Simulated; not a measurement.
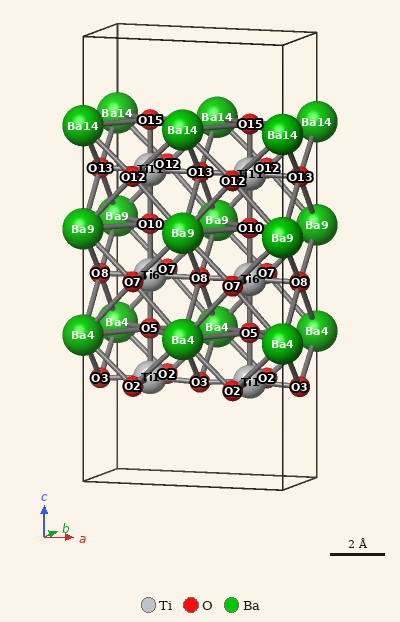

The input geometry (ball-and-stick view of the 2 × 1 repeat of the cell, with the vacuum cut short, seen slightly off an axis; atoms are numbered from 1 in the order of the input). An atom can appear more than once, as a periodic image.

# Run report: BaTiO3, single-point calculation

The run: single-point calculation of BaTiO3 (slab, 15 atoms in the cell). Method and program: DFT, PBEsol, plane waves, PAW, Ueff = 20 eV on Ti d, no spin polarisation.

The structure derives from an entry of the Crystallography Open Database. Some settings of this run were made unusual or wrong on purpose. Figures and captions count atoms from 1; the log counts them from 0 in places.

**Input file**
```yaml
crystal:
  lattice:
    - [3.9698624747, 0.0, 0.0]
    - [0.0, 3.9698883027, 0.0]
    - [0.0, 0.0, 24.9246561868]
  atoms:
    - { symbol: Ti, position: [0.5, 0.5, 0.3056532263] }
    - { symbol: O, position: [0.5, 0.0, 0.3013205864] }
    - { symbol: O, position: [0.0, 0.5, 0.3013201466] }
    - { symbol: Ba, position: [0.0, 0.0, 0.3760468549] }
    - { symbol: O, position: [0.5, 0.5, 0.3800073615] }
    - { symbol: Ti, position: [0.5, 0.5, 0.4614515673] }
    - { symbol: O, position: [0.5, 0.0, 0.4604924487] }
    - { symbol: O, position: [0.0, 0.5, 0.4604923574] }
    - { symbol: Ba, position: [0.0, 0.0, 0.5378948306] }
    - { symbol: O, position: [0.5, 0.5, 0.5394764233] }
    - { symbol: Ti, position: [0.5, 0.5, 0.6219107758] }
    - { symbol: O, position: [0.5, 0.0, 0.6209044382] }
    - { symbol: O, position: [0.0, 0.5, 0.6209042842] }
    - { symbol: Ba, position: [0.0, 0.0, 0.6949374012] }
    - { symbol: O, position: [0.5, 0.5, 0.6977314131] }
basis:
  ecutwfc: 420
kpoints:
  mp_grid: { grid: [7, 7, 1] }
hamiltonian:
  xc: pbesol
  hubbard: { sites: [{ species: Ti, l: d, u_eff: 20.0 }] }
scf:
  occupations: { method: gaussian, width: 0.05 }
  max_iter: 50
output:
  forces: true
  eigenvalues: true
efield:
  axis: 3
  dipole_correction: true
  ramp_width: 0.04
```

Launched with:
```bash
dft run input.yaml --threads 2 --pin off --max-ram 5120MiB --backend cpu --events-out ev --progress --plain --runs-dir out
```

**Output**
```
Warning: 4 symmetry operations that the atoms keep within the bar at which the run's group was sought (crystal.symmetry.tolerance 1.0e-5, or twice it) were not taken beside the 4 unitary ones that the detection took (of a slab, those that keep its plane). If the more symmetric cell is meant, write the vectors of crystal.lattice to more decimals, or, with the positions in fractional coordinates, give it by lengths and angles (which lays the cell in the standard orientation, to which the deck's other Cartesian keys then refer), with the lengths that are meant to be equal typed equal, the angles likewise, and each angle that the symmetry fixes typed at its exact value (of a frozen-density pass: in the run whose state it reads). The detection then takes those 4 too, where the atoms keep them as a group. The lattice (crystal.lattice as typed, or as saved on a frozen-density pass laid at its state's geometry) misses each of them by more than the tolerance, the farthest off changing a squared length by the fraction 1.3e-5. The run does not impose them: its cell is that one, or, where this deck is also told that its lattice was moved onto its group, that cell laid onto the operations that were taken. If the cell is strained on purpose, what lies past the tolerance is rightly left out.
Ti: projections on atomic orbitals take those of the free atom [Ne] 3s2 3p6 3d2 4s2, of charge +0.00 (hamiltonian.pseudopotentials.projection_atoms); the dataset's partial waves leave at most 4.1e-7 of an orbital's norm unspanned inside its sphere
O: projections on atomic orbitals take those of the free atom [He] 2s2 2p4, of charge +0.00 (hamiltonian.pseudopotentials.projection_atoms); the dataset's partial waves leave at most 1.9e-8 of an orbital's norm unspanned inside its sphere
Ba: projections on atomic orbitals take those of the free atom [Kr 4d10] 5s2 5p6 6s2, of charge +0.00 (hamiltonian.pseudopotentials.projection_atoms); the dataset's partial waves leave at most 9.7e-6 of an orbital's norm unspanned inside its sphere
Engine: dft, aarch64-unknown-linux-gnu
Pseudopotentials: kind: paw
Pseudopotential: Ti, paw, valence charge 12, recommended cutoff 420 eV (normal), Ti.paw
Pseudopotential: O, paw, valence charge 6, recommended cutoff 420 eV (normal), O.paw
Pseudopotential: Ba, paw, valence charge 10, recommended cutoff 420 eV (normal), Ba.paw
Functional definition: PBEsol
  exchange = pbesol_x
  correlation = pbesol_c
Crystal: 15 atoms, lattice volume = 392.810 Å³
Basis set: ecut = 420 eV, 7691 PW (Γ), exchange–correlation on 54×54×360 points (8 copies of the dense FFT grid, shifted against one another)
Bands: 75, of which v1, the nominal top of the filled ones, is band 60 counted from 1 (59 counted from 0)
Symmetry: 4 space group operations
k-points: 16 of 49
Non-local potential: Ti, projectors of the file, l = 0: 3, l = 1: 2, l = 2: 3, l = 3: 1
Non-local potential: O, projectors of the file, l = 0: 2, l = 1: 2, l = 2: 1
Non-local potential: Ba, projectors of the file, l = 0: 3, l = 1: 2, l = 2: 2, l = 3: 2
PAW form: soft (Blöchl's): semilocal exchange-correlation on the pseudo side does not see the compensation charge
PAW frozen core: Ti, regenerated for the run's functional, and the local potential with it (the file was generated under x = pbe(κ = 0.804, μ = 0.2195149727645171), c = pbe(β = 0.06672455060314922))
PAW frozen core: O, regenerated for the run's functional, and the local potential with it (the file was generated under x = pbe(κ = 0.804, μ = 0.2195149727645171), c = pbe(β = 0.06672455060314922))
PAW frozen core: Ba, regenerated for the run's functional, and the local potential with it (the file was generated under x = pbe(κ = 0.804, μ = 0.2195149727645171), c = pbe(β = 0.06672455060314922))
PAW one-centre angular grid: Ti, 590 points (default); XC on 64 Gauss nodes
PAW one-centre angular grid: O, 110 points (default); XC on 64 Gauss nodes
PAW one-centre angular grid: Ba, 194 points (default); XC on 64 Gauss nodes
Initial density: superposition of atomic densities (neutral atoms: chi_scale 0, normalization atom)
Initial wavefunctions: pseudopotential atomic-orbital guess
Functional: x = pbesol(κ = 0.804, μ = 0.12345679012345678), c = pbesol(β = 0.046)
SCF iter   1: F=—  HF=-30072.256224 eV  |F-HF|=—  |Δ(HF+E_count)|=         —  Δρ=1.55e-1  dr2=1.11e2  ethr=3.10e-3  p=-0.000 e·Å  D=-5.00e-7 V/Å  ΔV_dip=0.00 eV  dr2_dipole=2.33e-3  V_vac-E_F(+/−)=9.31/9.31 eV  ⟨swp⟩=15.1  Hψ=8684  notcnv=0  defer=8
efield: sawtooth ramp at fractional position 0.9795 (placed from the atoms, in the widest stretch of the axis that holds none; the zero of the levels goes with the place), width 0.0400; the density the first Hamiltonian is built on has a dipole p = -0.000 e·Å; the dipole correction subtracts the counter field D = -5.00e-7 V/Å, which shifts the + side's vacuum level by +0.00 eV against the − side's; the planar-averaged density in the ramp window peaks in size at 2.9e-6 e/Å³
preconditioner: auto → Resta (q_TF=auto, 2.239 Å⁻¹)  ε∞=2.2  [insulator: Δε(μ)=6.654 eV  Ē_g=16.661 eV  σ=0.050 eV  W_gap=1.00  n_scr=72 (ndim 8)  ℏωp=18.4 eV  f_vac=0.450  D(μ)=0.00/eV (n_scr^D=0)  ε∞_Penn≈2.2  vacuum switching on, ρ_ref=2.0e-2 e/Å³]
SCF iter   2: F=—  HF=-30038.417326 eV  |F-HF|=—  |Δ(HF+E_count)|=    3.38e1  Δρ=6.71e-2  dr2=1.03e1  ethr=3.10e-3  p=0.026 e·Å  D=1.19e-2 V/Å  ΔV_dip=-0.30 eV  dr2_dipole=8.69e-3  V_vac-E_F(+/−)=3.98/4.28 eV  ⟨swp⟩=11.0  Hψ=4882  notcnv=0  defer=158
SCF iter   3: F=—  HF=-30035.846872 eV  |F-HF|=—  |Δ(HF+E_count)|=    2.57e0  Δρ=2.22e-2  dr2=1.82e0  ethr=3.10e-3  p=0.005 e·Å  D=2.13e-3 V/Å  ΔV_dip=-0.05 eV  dr2_dipole=9.14e-3  V_vac-E_F(+/−)=3.80/3.85 eV  ⟨swp⟩=12.6  Hψ=4347  notcnv=0  defer=179
SCF iter   4: F=—  HF=-30035.847960 eV  |F-HF|=—  |Δ(HF+E_count)|=   1.09e-3  Δρ=1.36e-2  dr2=4.84e-1  ethr=1.52e-3  p=0.129 e·Å  D=5.95e-2 V/Å  ΔV_dip=-1.48 eV  dr2_dipole=3.85e-4  V_vac-E_F(+/−)=2.29/3.77 eV  ⟨swp⟩=10.4  Hψ=3907  notcnv=0  defer=176
SCF iter   5: F=—  HF=-30036.102226 eV  |F-HF|=—  |Δ(HF+E_count)|=   2.54e-1  Δρ=1.03e-2  dr2=3.50e-1  ethr=4.03e-4  p=0.164 e·Å  D=7.54e-2 V/Å  ΔV_dip=-1.88 eV  dr2_dipole=3.93e-3  V_vac-E_F(+/−)=1.82/3.70 eV  ⟨swp⟩=12.5  Hψ=4091  notcnv=0  defer=154
SCF iter   6: F=—  HF=-30036.155058 eV  |F-HF|=—  |Δ(HF+E_count)|=   5.28e-2  Δρ=2.62e-3  dr2=3.25e-2  ethr=2.92e-4  p=0.120 e·Å  D=5.54e-2 V/Å  ΔV_dip=-1.38 eV  dr2_dipole=5.66e-3  V_vac-E_F(+/−)=2.28/3.66 eV  ⟨swp⟩=7.9  Hψ=2954  notcnv=0  defer=159
SCF iter   7: F=—  HF=-30036.166173 eV  |F-HF|=—  |Δ(HF+E_count)|=   1.11e-2  Δρ=1.57e-3  dr2=9.62e-3  ethr=2.71e-5  p=0.168 e·Å  D=7.73e-2 V/Å  ΔV_dip=-1.93 eV  dr2_dipole=1.30e-3  V_vac-E_F(+/−)=1.79/3.72 eV  ⟨swp⟩=6.8  Hψ=2707  notcnv=0  defer=159
SCF iter   8: F=—  HF=-30036.169939 eV  |F-HF|=—  |Δ(HF+E_count)|=   3.77e-3  Δρ=8.39e-4  dr2=2.02e-3  ethr=8.02e-6  p=0.153 e·Å  D=7.06e-2 V/Å  ΔV_dip=-1.76 eV  dr2_dipole=1.76e-6  V_vac-E_F(+/−)=2.00/3.76 eV  ⟨swp⟩=5.7  Hψ=2544  notcnv=0  defer=143
SCF iter   9: F=—  HF=-30036.173064 eV  |F-HF|=—  |Δ(HF+E_count)|=   3.12e-3  Δρ=6.82e-4  dr2=1.58e-3  ethr=1.69e-6  p=0.147 e·Å  D=6.76e-2 V/Å  ΔV_dip=-1.68 eV  dr2_dipole=1.48e-5  V_vac-E_F(+/−)=2.10/3.78 eV  ⟨swp⟩=4.9  Hψ=2825  notcnv=0  defer=144
SCF iter  10: F=—  HF=-30036.174116 eV  |F-HF|=—  |Δ(HF+E_count)|=   1.05e-3  Δρ=2.64e-4  dr2=3.16e-4  ethr=1.32e-6  p=0.152 e·Å  D=7.00e-2 V/Å  ΔV_dip=-1.74 eV  dr2_dipole=1.20e-4  V_vac-E_F(+/−)=2.09/3.83 eV  ⟨swp⟩=5.2  Hψ=2806  notcnv=0  defer=142
SCF iter  11: F=—  HF=-30036.174399 eV  |F-HF|=—  |Δ(HF+E_count)|=   2.83e-4  Δρ=1.85e-4  dr2=1.40e-4  ethr=2.63e-7  p=0.145 e·Å  D=6.66e-2 V/Å  ΔV_dip=-1.66 eV  dr2_dipole=1.73e-5  V_vac-E_F(+/−)=2.19/3.85 eV  ⟨swp⟩=4.0  Hψ=2608  notcnv=0  defer=137
SCF iter  12: F=—  HF=-30036.174423 eV  |F-HF|=—  |Δ(HF+E_count)|=   2.37e-5  Δρ=1.18e-4  dr2=4.55e-5  ethr=1.16e-7  p=0.146 e·Å  D=6.71e-2 V/Å  ΔV_dip=-1.67 eV  dr2_dipole=5.83e-8  V_vac-E_F(+/−)=2.18/3.85 eV  ⟨swp⟩=3.2  Hψ=2344  notcnv=0  defer=133
SCF iter  13: F=—  HF=-30036.174683 eV  |F-HF|=—  |Δ(HF+E_count)|=   2.61e-4  Δρ=3.25e-5  dr2=4.17e-6  ethr=3.79e-8  p=0.146 e·Å  D=6.70e-2 V/Å  ΔV_dip=-1.67 eV  dr2_dipole=1.10e-9  V_vac-E_F(+/−)=2.19/3.86 eV  ⟨swp⟩=3.1  Hψ=2423  notcnv=0  defer=133
SCF iter  14: F=—  HF=-30036.174685 eV  |F-HF|=—  |Δ(HF+E_count)|=   1.12e-6  Δρ=2.70e-5  dr2=2.94e-6  ethr=3.47e-9  p=0.146 e·Å  D=6.70e-2 V/Å  ΔV_dip=-1.67 eV  dr2_dipole=6.41e-8  V_vac-E_F(+/−)=2.19/3.86 eV  ⟨swp⟩=3.1  Hψ=2220  notcnv=0  defer=133
SCF iter  15: F=—  HF=-30036.174684 eV  |F-HF|=—  |Δ(HF+E_count)|=   5.86e-8  Δρ=9.06e-6  dr2=2.77e-7  ethr=2.45e-9  p=0.146 e·Å  D=6.71e-2 V/Å  ΔV_dip=-1.67 eV  dr2_dipole=5.79e-9  V_vac-E_F(+/−)=2.18/3.86 eV  ⟨swp⟩=2.2  Hψ=1716  notcnv=0  defer=132
SCF iter  16: F=-30036.174685 eV  HF=-30036.174685 eV  |F-HF|=1.91e-8  |Δ(HF+E_count)|=   1.92e-7  Δρ=3.39e-6  dr2=5.43e-8  ethr=8.33e-11  p=0.146 e·Å  D=6.70e-2 V/Å  ΔV_dip=-1.67 eV  dr2_dipole=1.57e-8  V_vac-E_F(+/−)=2.19/3.86 eV  ⟨swp⟩=31.9  Hψ=12154  notcnv=0
SCF 1 converged in 16 iterations: F = -30036.174685 eV  dr2 = 5.43e-8
  greatest PAW one-centre occupation: 0.999 electrons in one spin orbital (limit 2), on the Ti atom at site 5 (counted from 0), in its partial waves of l = 0
```

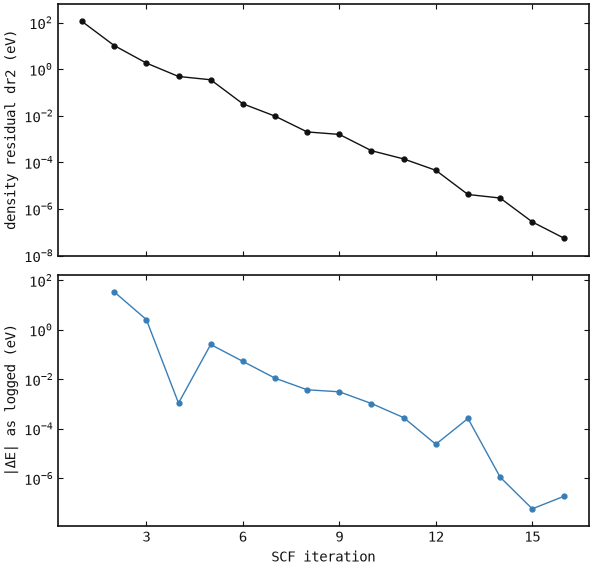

Convergence of the self-consistent field: density residual dr2 and size of the energy change against the SCF iteration. The residual falls at every step.

```
SCF converged after 16 iterations
Free energy (F): -30036.174685 eV
Harris-Foulkes:  -30036.174685 eV  (|F-HF|=1.91e-8)
Internal energy: -30036.174685 eV  (E = F + TS)
E sigma→0 (E₀):  -30036.174685 eV
Fermi energy:    4.425161 eV
Dipole field:    D = 0.067163 V/Å  (p = 0.145798 e·Å, saw-weighted, corrected)
Work function:   Φ+ = 2.1842 eV   Φ− = 3.8583 eV
Levels:          The Fermi level and band energies are counted from a zero that moves with the ramp; work functions are not
--- Per-component energies (eV) ---
  E_band       = -1398.855556
  E_kinetic    = 2906.294460
  E_local      = -102366.155719  (includes V_loc(G=0)·N_el)
  E_nonlocal   = 602.900861
  E_hartree    = 49989.300792
  E_xc         = -1462.148213
  E_vxc        = -1633.393846  (∫ρ·V_xc dr)
  E_hubbard    = 32.765943  (on-site DFT+U / exact-exchange correction)
  E_vhub       = 23.063576  (the Hubbard potential's part of the band-sum identity)
  E_paw        = -19840.278111  (= ΣΔE_a)
  E_vpaw       = -911.650381  (= ΣTr[D̂ρ^β])
  E_aug_tail   = 0.022845  (compensation charges beyond the density's cutoff)
  E_efield     = 0.004896  (sawtooth field / dipole correction)
  E_vefield    = 1.500036  (∫n·V_field dr)
  E_ewald      = 40099.927518
  E_core_change = 1.190044  (= ΣΔE_core)
  E_smearing   = -0.000000  (= −TS)
  E_closure    = 0.000000  (closes the sum)
  Σ components = -30036.174685   (vs F -30036.174685, Δ=0.00e0)
--- Forces (eV/Å), atoms counted from 1 ---
  atom   1  Ti     0.00000000    -0.00000000    -2.58285267
  atom   2  O      0.00000000    -0.00000000    -0.01171742
  atom   3  O      0.00000000    -0.00000000    -0.01172573
  atom   4  Ba     0.00000000     0.00000000     0.61364007
  atom   5  O      0.00000000     0.00000000     1.20392187
  atom   6  Ti     0.00000000    -0.00000000    -0.64906206
  atom   7  O      0.00000000    -0.00000000    -0.04675414
  atom   8  O      0.00000000    -0.00000000    -0.04675111
  atom   9  Ba     0.00000000     0.00000000     0.27058741
  atom  10  O      0.00000000     0.00000000     0.38692523
  atom  11  Ti     0.00000000    -0.00000000    -1.20364270
  atom  12  O      0.00000000     0.00000000     0.09401743
  atom  13  O      0.00000000     0.00000000     0.09401961
  atom  14  Ba     0.00000000     0.00000000     0.57990786
  atom  15  O      0.00000000     0.00000000     1.30926877
  max |Σ_I F_I| component: 2.18e-4 eV/Å
--- Band table (eV; the first three rows and the last of 16) ---
  k-point 0: bands = ["-58.8584", "-58.5572", "-58.1116", "-35.2717", "-34.8025", "-34.8025", "-34.6875", "-34.6439", "-34.6439", "-34.3054", "-34.3054", "-34.1284", "-22.3000", "-21.4780", "-21.3659", "-14.1129", "-13.9179", "-13.5860", "-12.8334", "-12.6784", "-12.6597", "-12.5266", "-12.4085", "-12.2556", "-7.4720", "-7.3173", "-7.3173", "-6.6773", "-6.6773", "-6.5907", "-6.5404", "-6.5403", "-6.2594", "-0.9999", "-0.3249", "-0.1297", "-0.1297", "0.1392", "0.1392", "0.4561", "0.4561", "0.8547", "1.1890", "1.2420", "1.6269", "1.6891", "1.7658", "1.7658", "1.8851", "1.8851", "2.0948", "2.0948", "2.2193", "2.4847", "2.6155", "2.6155", "2.8665", "2.8665", "3.0028", "3.0028", "5.1787", "5.8521", "6.2406", "6.6756", "6.9750", "7.3735", "7.4723", "7.7120", "8.0842", "8.3532", "8.4967", "8.8756", "9.0557", "9.3577", "9.3577"]
  k-point 1: bands = ["-58.8584", "-58.5574", "-58.1117", "-35.2714", "-34.8070", "-34.8023", "-34.6872", "-34.6486", "-34.6436", "-34.3106", "-34.3052", "-34.1280", "-22.2769", "-21.4487", "-21.3324", "-14.0583", "-13.9024", "-13.5616", "-12.8467", "-12.7292", "-12.6750", "-12.5569", "-12.4254", "-12.3044", "-7.5034", "-7.2816", "-7.2719", "-6.6523", "-6.6295", "-6.6251", "-6.5032", "-6.5011", "-6.2908", "-1.0993", "-0.4939", "-0.1890", "-0.1019", "-0.0572", "0.0947", "0.1539", "0.4574", "0.7465", "0.9634", "1.2181", "1.5251", "1.6155", "1.6498", "1.7458", "1.7905", "1.9336", "1.9480", "2.1399", "2.2846", "2.2934", "2.4838", "2.5527", "2.6849", "2.7433", "2.8531", "2.9058", "5.6435", "6.0378", "6.5523", "6.9150", "7.2687", "7.5317", "7.7620", "7.8984", "8.2980", "8.5494", "8.7112", "8.9572", "9.2644", "9.3461", "9.3566"]
  k-point 2: bands = ["-58.8577", "-58.5569", "-58.1111", "-35.2708", "-34.8176", "-34.8017", "-34.6865", "-34.6599", "-34.6430", "-34.3230", "-34.3045", "-34.1273", "-22.2240", "-21.3808", "-21.2554", "-13.9542", "-13.8655", "-13.4836", "-12.9198", "-12.8446", "-12.7180", "-12.6089", "-12.4768", "-12.3827", "-7.5316", "-7.2150", "-7.1996", "-6.6613", "-6.5976", "-6.5179", "-6.4543", "-6.4157", "-6.3539", "-1.3642", "-0.9316", "-0.7223", "-0.4624", "-0.2824", "0.0417", "0.1423", "0.3710", "0.4967", "0.6621", "0.8669", "1.3906", "1.4587", "1.5802", "1.6029", "1.7209", "1.7420", "1.8791", "1.9987", "2.0973", "2.1716", "2.2937", "2.4622", "2.6614", "2.6698", "2.7542", "2.8992", "6.2200", "6.5151", "6.8086", "7.3501", "7.6583", "8.0807", "8.3585", "8.4583", "8.7131", "9.0249", "9.0799", "9.2861", "9.3673", "9.4509", "9.7348"]
  k-point 15: bands = ["-58.8557", "-58.5566", "-58.1113", "-35.2691", "-34.8253", "-34.8252", "-34.6846", "-34.6682", "-34.6680", "-34.3320", "-34.3318", "-34.1251", "-22.0980", "-21.2235", "-21.1095", "-13.4504", "-13.3408", "-13.2095", "-13.0446", "-12.9301", "-12.8640", "-12.6546", "-12.6287", "-12.3931", "-7.7948", "-7.7398", "-7.6360", "-7.1088", "-7.0561", "-6.9323", "-6.8713", "-6.7920", "-6.4938", "-2.1324", "-1.9317", "-1.5713", "-1.0666", "-0.6569", "-0.6106", "-0.4176", "-0.1258", "0.2828", "0.9196", "1.1286", "1.3241", "1.4496", "1.5469", "1.5597", "1.6364", "1.8186", "1.8333", "2.3447", "2.4432", "2.6688", "2.7625", "2.8661", "2.9825", "3.0718", "3.2373", "3.6694", "7.5510", "8.1897", "8.4231", "8.4657", "9.0981", "9.1200", "9.1480", "9.3442", "9.3957", "9.5228", "9.6379", "9.7884", "9.8729", "9.8844", "9.9444"]
Occupation matrices written to [file]
```

**What the run reported**

| quantity | value |
| --- | --- |
| outcome | converged |
| electrons treated | 120 |
| free energy | −30036.1747 eV |
| Fermi energy | 4.425 eV |
| gap on the k-point mesh | 1.51 eV |
| largest force (length of the vector) | 2.583 eV/Å |
| hardware | 2 threads of Arm Neoverse V2, 24 GiB of memory available, shared host |
| wall time | 70 s (CPU time 2.3 min) |
| peak memory | 0.97 GiB |

**Diagnosis**

A setting was made wrong on purpose: an enormous or negative U (`hamiltonian.hubbard`). Such a U drives the occupations to unphysical values. The run converged all the same; its numbers are those of the faulty input and shouldn't be used. The program warns: near-symmetries of the structure were not used.
